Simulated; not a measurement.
# GaN: electron bands

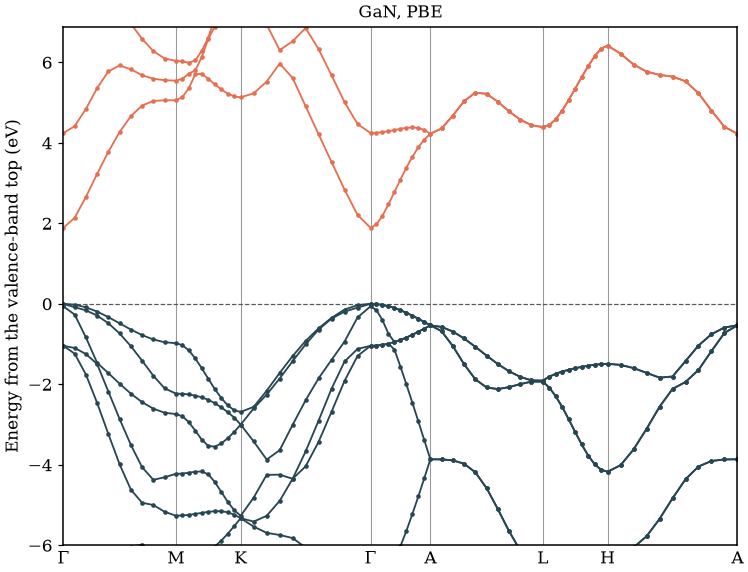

GaN (space group P6₃mc, No. 186), a = 3.190 Å and c = 5.189 Å. The bands below were calculated with the PBE functional (a plane-wave cutoff of 420 eV and 12 × 12 × 4 k-points). Dots are the computed points. Zero is the top of the valence band.

Both band edges lie at Γ on this path. The gap is 1.89 eV and direct on this path, to within 0.01 eV. Gaps from PBE tend to fall short of measured ones, often by a third or more.

| point | highest filled (eV) | lowest empty (eV) | difference (eV) |
| --- | --- | --- | --- |
| Γ | 0.00 | 1.89 | 1.89 |
| M | −0.98 | 5.06 | 6.03 |
| K | −2.69 | 5.13 | 7.82 |
| A | −0.54 | 4.23 | 4.76 |
| L | −1.91 | 4.39 | 6.30 |
| H | −1.49 | 6.42 | 7.91 |

Run time: 6.5 s on 1 × NVIDIA H100 80GB HBM3 (shared by up to 6 runs) with 3 threads of AMD EPYC 7R13 (Zen 3), shared host (SCF and bands, PBE, GaN, 4 atoms, k-mesh 12×12×4, cutoff 420 eV).
